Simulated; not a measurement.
**Single-point calculation of SnAs**

SnAs (Fm-3m, 2 atoms in the cell), computed with DFT, PBEsol, all-electron LAPW, no spin polarisation.

The structure derives from an entry of the Crystallography Open Database. Figures and captions count atoms from 1; the log counts them from 0 in places.

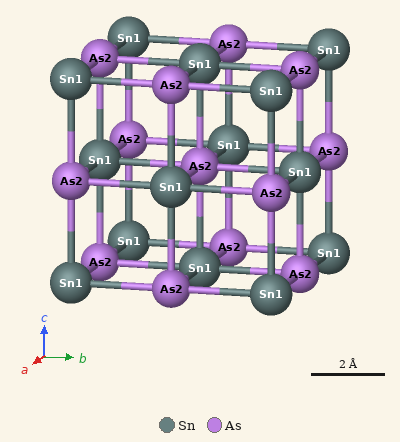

Figure 1. The input geometry (ball-and-stick view of the cell 4 times as large as that of the calculation, set on its symmetry axes, seen slightly off an axis; atoms are numbered from 1 in the order of the input). Near neighbours in the crystal (not all of them lie inside the picture): Sn has 6 As at 2.86 Å; As has 6 Sn at 2.86 Å.

### Input file
```yaml
crystal:
  lattice:
    - [0.0, 2.85712686112, 2.85712686112]
    - [2.85712686112, 0.0, 2.85712686112]
    - [2.85712686112, 2.85712686112, 0.0]
  atoms:
    - { symbol: Sn, position: [0.0, 0.0, 0.0] }
    - { symbol: As, position: [0.5, 0.5, 0.5] }
kpoints:
  mp_grid: { grid: [12, 12, 12], shift: [0.5, 0.5, 0.5] }
scf:
  occupations: { method: fermi_dirac, width: 0.1 }
hamiltonian:
  xc: pbesol
  pseudopotentials: { kind: all_electron, lapw: { basis_error: 0.001 } }
output:
  forces: true
  stress: true
  eigenvalues: true
  eigenstates:
    nscf_kmesh: { grid: [16, 16, 16] }
    de_dk: true
    e_range: [-14, 14]
  optics:
    e_range: [0, 20]
    de: 0.2
    sigma: 0.25
    bands: { spectra_wanted_up_to: 20 }
    nscf_kmesh: { grid: [16, 16, 16] }
    drude_damping: 0.05
checkpoint:
  write: ck
  write_wavefunctions: false
```

Machine: 1 thread of Arm Neoverse V2, 24 GiB of memory available, shared host.

Run as:
```bash
dft run input.yaml --threads 1 --pin off --max-ram 3072MiB --backend cpu --events-out ev --progress --plain --runs-dir out
```

### The program's output
```
Warning: crystal.symmetry: narrowed to the stabiliser of the k-point mesh — unitary ops 48 → 12; excluded 36 operations that carry a point of the 12×12×12 mesh (shift [0.5, 0.5, 0.5]) off the mesh (the run samples exactly the mesh kpoints.mp_grid names, as under crystal.symmetry.detect: false, and its converged state has the mesh's symmetry, not the crystal's; ε∞, the Born charges and the force constants of a linear response (`dielectric:` by the response, `phonons.method: dfpt`) are averaged over those of the crystal's operations that the state keeps within a tolerance, where `mesh_tensors`, `unaveraged_element` or `gamma_mean_max_change_ev_ang2` stands beside them; a row that `dielectric.field_direction` solves alone is averaged likewise, with nothing beside; a Γ-centred mesh of equal divisions is mapped onto itself by every operation and keeps the whole group, as does a half-shifted one under kpoints.further_shifts: images)
LAPW: plane waves up to 7.671 Å⁻¹, error target 1.0e-3 eV per atom; small_component_spin mean_spin; As in spheres of 1.379 Å, 23 of its electrons in bands, Dirac shells []; Sn in spheres of 1.478 Å, 22 of its electrons in bands, Dirac shells [] (how accurate: hamiltonian.pseudopotentials.lapw.basis_error, Limitations)
Engine: dft, aarch64-unknown-linux-gnu
Pseudopotentials: kind: all_electron
Pseudopotential: Sn, LAPW, valence charge 22, lapw/all_electron/scalar/gaussian/Sn, Koelling and Harmon's equation, gaussian nucleus
Pseudopotential: As, LAPW, valence charge 23, lapw/all_electron/scalar/gaussian/As, Koelling and Harmon's equation, gaussian nucleus
Functional definition: PBEsol
  exchange = pbesol_x
  correlation = pbesol_c
Crystal: 2 atoms, lattice volume = 46.646 Å³
Basis set: ecut = 224.1708019456619 eV, 339 PW (Γ), exchange–correlation at level 2
Bands: 27, of which v1, the nominal top of the filled ones, is band 23 counted from 1 (22 counted from 0)
Symmetry: 12 space group operations
k-points: 182 of 1728
Non-local potential: Sn, projectors of the file, none
Non-local potential: As, projectors of the file, none
Initial density: superposition of atomic densities (chi_scale 0.1, normalization cell, long waves kept (reshape's long-wave potential 0.00 eV rms))
Initial wavefunctions: plane waves of lowest kinetic energy (no species holds an atomic orbital)
Functional: x = pbesol(κ = 0.804, μ = 0.12345679012345678), c = pbesol(β = 0.046)
iter 1 solved again at ethr=6.52e-4 eV; its pass at ethr=1.00e-1 eV (dr2=2.93e-1 eV) is discarded
SCF iter   1: F=—  HF=-229496.148919 eV  |F-HF|=—  |Δ(HF+E_count)|=         —  Δρ=1.89e-2  dr2=2.93e-1  ethr=6.52e-4  ⟨swp⟩=2.4  Hψ=31357  notcnv=0
preconditioner: auto → Kerker (q_TF=auto, 2.712 Å⁻¹)  [metal: Δε(μ)=0.030 eV  Ē_g=17.984 eV  σ=0.100 eV  W_gap=0.08  n_scr=14 (ndim 8)  ℏωp=23.7 eV  f_vac=0.003  D(μ)=0.69/eV (n_scr^D=0)]
SCF iter   2: F=—  HF=-229496.066258 eV  |F-HF|=—  |Δ(HF+E_count)|=   8.27e-2  Δρ=1.15e-2  dr2=1.09e-1  ethr=6.52e-4  ⟨swp⟩=2.0  Hψ=14634  notcnv=0
SCF iter   3: F=—  HF=-229496.048060 eV  |F-HF|=—  |Δ(HF+E_count)|=   1.82e-2  Δρ=5.68e-3  dr2=2.90e-2  ethr=2.42e-4  ⟨swp⟩=2.0  Hψ=14370  notcnv=0
iter 4 solved again at ethr=5.39e-6 eV; its pass at ethr=6.44e-5 eV (dr2=2.43e-3 eV) is discarded
SCF iter   4: F=—  HF=-229496.045601 eV  |F-HF|=—  |Δ(HF+E_count)|=   2.46e-3  Δρ=1.69e-3  dr2=2.42e-3  ethr=5.39e-6  ⟨swp⟩=2.0  Hψ=24557  notcnv=0
SCF iter   5: F=—  HF=-229496.044599 eV  |F-HF|=—  |Δ(HF+E_count)|=   1.00e-3  Δρ=5.24e-4  dr2=1.23e-4  ethr=5.39e-6  ⟨swp⟩=2.0  Hψ=14379  notcnv=0
SCF iter   6: F=—  HF=-229496.044643 eV  |F-HF|=—  |Δ(HF+E_count)|=   4.36e-5  Δρ=1.94e-4  dr2=1.45e-5  ethr=2.74e-7  ⟨swp⟩=2.0  Hψ=14382  notcnv=0
SCF iter   7: F=—  HF=-229496.044629 eV  |F-HF|=—  |Δ(HF+E_count)|=   1.33e-5  Δρ=8.74e-5  dr2=3.82e-6  ethr=3.23e-8  ⟨swp⟩=2.5  Hψ=14479  notcnv=0
SCF iter   8: F=—  HF=-229496.044631 eV  |F-HF|=—  |Δ(HF+E_count)|=   1.43e-6  Δρ=2.38e-5  dr2=3.72e-7  ethr=8.48e-9  ⟨swp⟩=2.8  Hψ=14688  notcnv=0
SCF iter   9: F=—  HF=-229496.044631 eV  |F-HF|=—  |Δ(HF+E_count)|=   8.29e-8  Δρ=8.58e-6  dr2=6.19e-8  ethr=8.26e-10  ⟨swp⟩=2.4  Hψ=14460  notcnv=0
SCF iter  10: F=—  HF=-229496.044631 eV  |F-HF|=—  |Δ(HF+E_count)|=   6.11e-9  Δρ=1.92e-6  dr2=2.19e-9  ethr=1.38e-10  ⟨swp⟩=2.0  Hψ=14379  notcnv=0
SCF iter  11: F=—  HF=-229496.044631 eV  |F-HF|=—  |Δ(HF+E_count)|=  1.75e-10  Δρ=5.01e-7  dr2=1.14e-10  ethr=4.87e-12  ⟨swp⟩=2.0  Hψ=14380  notcnv=0
SCF iter  12: F=—  HF=-229496.044631 eV  |F-HF|=—  |Δ(HF+E_count)|=  2.91e-10  Δρ=1.86e-7  dr2=1.45e-11  ethr=3.13e-12 (applied; sched 1.00e-12)  ⟨swp⟩=2.0  Hψ=14379  notcnv=0
SCF iter  13: F=-229496.044631 eV  HF=-229496.044631 eV  |F-HF|=2.91e-11  |Δ(HF+E_count)|=  1.16e-10  Δρ=4.32e-8  dr2=8.44e-13  ethr=3.13e-12 (applied; sched 1.00e-12)  ⟨swp⟩=2.0  Hψ=14379  notcnv=0
SCF 1 converged in 13 iterations: F = -229496.044631 eV  dr2 = 8.44e-13
```

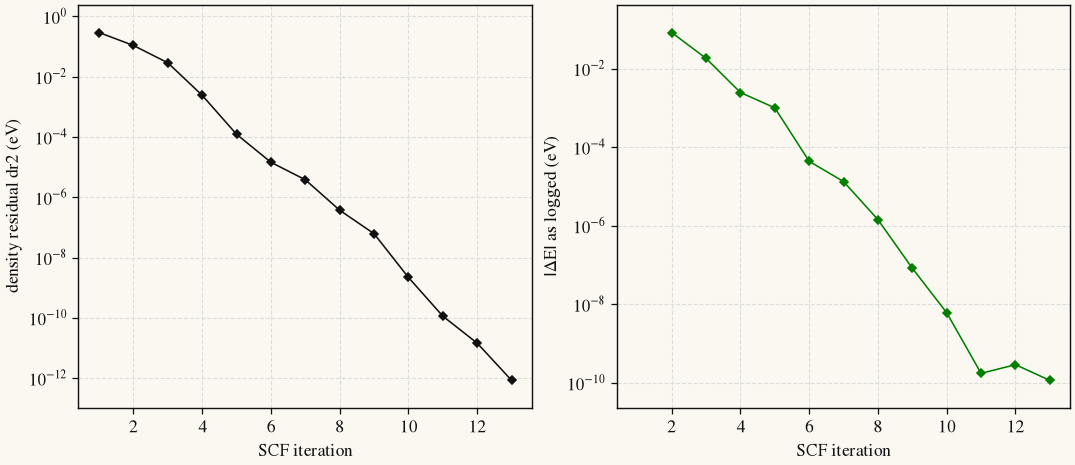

Figure 2. Convergence of the self-consistent field: density residual dr2 and size of the energy change against the SCF iteration. The residual falls at every step.

```
NSCF: frozen V_eff on 417 k-points
the basis was enlarged: its passes take 10.4 MiB over the memory plan, 1 of 1 planned eigensolver slots
NSCF: frozen V_eff on 417 k-points
SCF converged after 13 iterations
Free energy (F): -229496.044631 eV
Harris-Foulkes:  -229496.044631 eV  (|F-HF|=2.91e-11)
Internal energy: -229496.022337 eV  (E = F + TS)
E sigma→0 (E₀):  -229496.033484 eV
Entropy (-TS):   -0.022294 eV (-11.147 meV/atom)
Fermi energy:    12.998433 eV
--- Per-component energies (eV) ---
  E_band       = -1940.693715
  E_kinetic    = 239537.640681
  E_xc         = -6660.927239
  E_electrostatic = -462372.735779  (all electrons and nuclei)
  E_smearing   = -0.022294  (= −TS)
  E_closure    = 0.000000  (closes the sum)
  E_atoms      = -229486.522466  (free atoms, spherical and without spin; not in F)
  Σ components = -229496.044631   (vs F -229496.044631, Δ=0.00e0)
  Basis errors (estimates in eV, not in F): energy 3.3e-4 per atom: plane waves 3.2e-4 (1.7e-4 summed), levels above the bands 9.9e-29, relativity 9.1e-9, radial functions 1.3e-5, core shells 7.7e-9; eigenvalues (radial functions only) 1.2e-6; not estimated: angular momenta, meshes, grids; target (lapw.basis_error) 1.0e-3; muffin-tin radii As 1.379 Å, Sn 1.478 Å
--- Forces (eV/Å), atoms counted from 1 ---
  atom   1  Sn     0.00000000     0.00000000    -0.00000000
  atom   2  As     0.00000000    -0.00000000     0.00000000
  max |Σ_I F_I| component: 1.61e-30 eV/Å
--- Stress (GPa, compression-positive) ---
       -0.005339       0.091592       0.091592
        0.091592      -0.005339       0.091592
        0.091592       0.091592      -0.005339
  P = ⅓ Tr σ = -0.0053 GPa (-0.053 kbar)
--- Band table (eV; the first three rows and the last of 182) ---
  k-point 0: bands = ["-171.6818", "-116.2677", "-115.2435", "-115.2421", "-115.2421", "-72.1032", "-72.1032", "-72.1026", "-22.4924", "-22.4924", "-22.4866", "-22.4856", "-22.4856", "-8.4403", "-8.4403", "-8.4293", "-8.4293", "-8.4291", "-0.1727", "10.1537", "11.9436", "11.9436", "12.1271", "18.3414", "18.3624", "18.3624", "19.0691"]
  k-point 1: bands = ["-171.6818", "-116.2677", "-115.2435", "-115.2421", "-115.2421", "-72.1032", "-72.1032", "-72.1026", "-22.4924", "-22.4924", "-22.4866", "-22.4855", "-22.4855", "-8.4421", "-8.4407", "-8.4292", "-8.4281", "-8.4267", "-0.0613", "9.3745", "11.7386", "12.0683", "12.7966", "17.5110", "17.5587", "18.1267", "19.0894"]
  k-point 2: bands = ["-171.6818", "-116.2677", "-115.2435", "-115.2421", "-115.2421", "-72.1032", "-72.1032", "-72.1026", "-22.4923", "-22.4923", "-22.4864", "-22.4854", "-22.4853", "-8.4453", "-8.4433", "-8.4287", "-8.4244", "-8.4220", "0.2133", "8.1717", "11.6439", "12.1993", "13.4861", "16.4631", "16.5813", "17.5405", "19.1196"]
  k-point 181: bands = ["-171.6818", "-116.2677", "-115.2435", "-115.2421", "-115.2421", "-72.1032", "-72.1032", "-72.1027", "-22.4919", "-22.4918", "-22.4862", "-22.4848", "-22.4847", "-8.4581", "-8.4552", "-8.4252", "-8.4078", "-8.4067", "1.9534", "4.6002", "11.4310", "12.1392", "13.6145", "14.7436", "14.7748", "16.5863", "22.1623"]
--- Fermi surface from the table of eigenstates, both spin states counted (twice the sheets' area in a run without spin) ---
  How far the three rows differ hints at the mesh's error and does not bound it.
  reading                E - E_F (eV)   area (Å⁻²)  resistivity times mean free path along x, y, z (Ω·m²), under one mean free path over the surface
  by tetrahedra                0.0521       32.670  9.3577e-16  9.3577e-16  9.3577e-16
  by the states' slopes        0.0083       30.617  9.9852e-16  9.9852e-16  9.9852e-16
  on every second point        0.0215       37.366  8.1817e-16  8.1817e-16  8.1817e-16
```

### Key numbers

```json
{"quantity": "outcome", "value": "converged"}
{"quantity": "space group (tolerance 0.01 Å)", "value": "Fm-3m (225)"}
{"quantity": "electrons in bands (core shells apart)", "value": "45"}
{"quantity": "free energy", "value": "−229496.0446 eV"}
{"quantity": "Fermi energy", "value": "12.998 eV"}
{"quantity": "pressure", "value": "−0.01 GPa"}
{"quantity": "largest force (length of the vector)", "value": "under 0.001 eV/Å"}
{"quantity": "wall time", "value": "7 min"}
{"quantity": "peak memory", "value": "0.78 GiB"}
```

### Notes

Settings chosen away from the usual ones: kpoints.mp_grid.shift = [0.5, 0.5, 0.5]. Warnings of the run: the optical spectrum is taken on partly filled bands; the k-point mesh lowers the symmetry that the run can use.
